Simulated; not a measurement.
# SrO: gap against strain, [001]

SrO (space group Fm3̄m, No. 225); a = 5.190 Å. The plane perpendicular to [001] was stretched or squeezed and the cell left free along [001], as in a thin film on a substrate; bands by Quantum ESPRESSO with PBE. The gap is that between the band edges, searched over the whole zone.

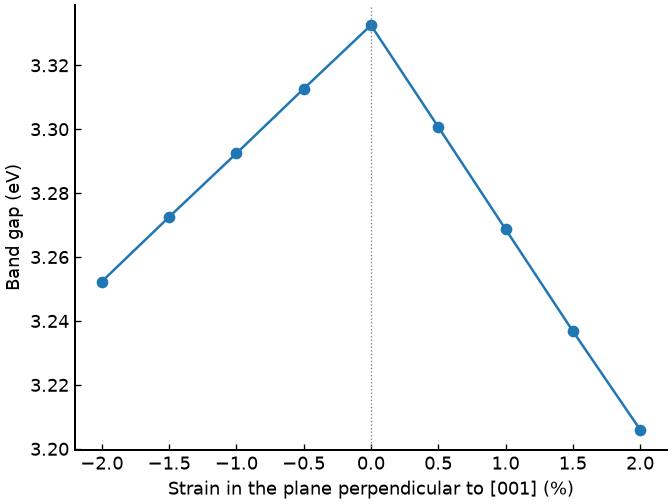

The gap is widest in the unstrained crystal, 3.33 eV, and narrows whichever way it is strained, by about 40 meV per percent of compression and 64 meV per percent of stretching at first. Band edges that are degenerate in the cubic crystal split under strain of either sign, which is why the gap has a peak at rest. The gap itself is probably too small, as PBE gaps mostly are.

Unless a measurement is named, the values are calculated.

Measured cost of this study's runs, whether or not they are used above (Quantum ESPRESSO's pw.x, PBE, SrO, 2 atoms, cutoff 84 Ry), all on 4 MPI ranks of Arm Neoverse V1, shared host:

| run | k-mesh | dense mesh | runs | wall time |
| --- | --- | --- | --- | --- |
| SCF | 6×6×6 | – | 22 | 4.1 to 8.8 s each |
| cell relaxation | 6×6×6 | – | 1 | 21 s |
| states at fixed density | 12×12×12 | 12×12×12 | 9 | 23 to 27 s each |
| bands at fixed density | – | – | 18 | 9.5 to 52 s each |

Each time is that of one step. Some steps read the files of earlier runs, which need not all be listed here.

[This study's Quantum ESPRESSO runs used version 7.5.]
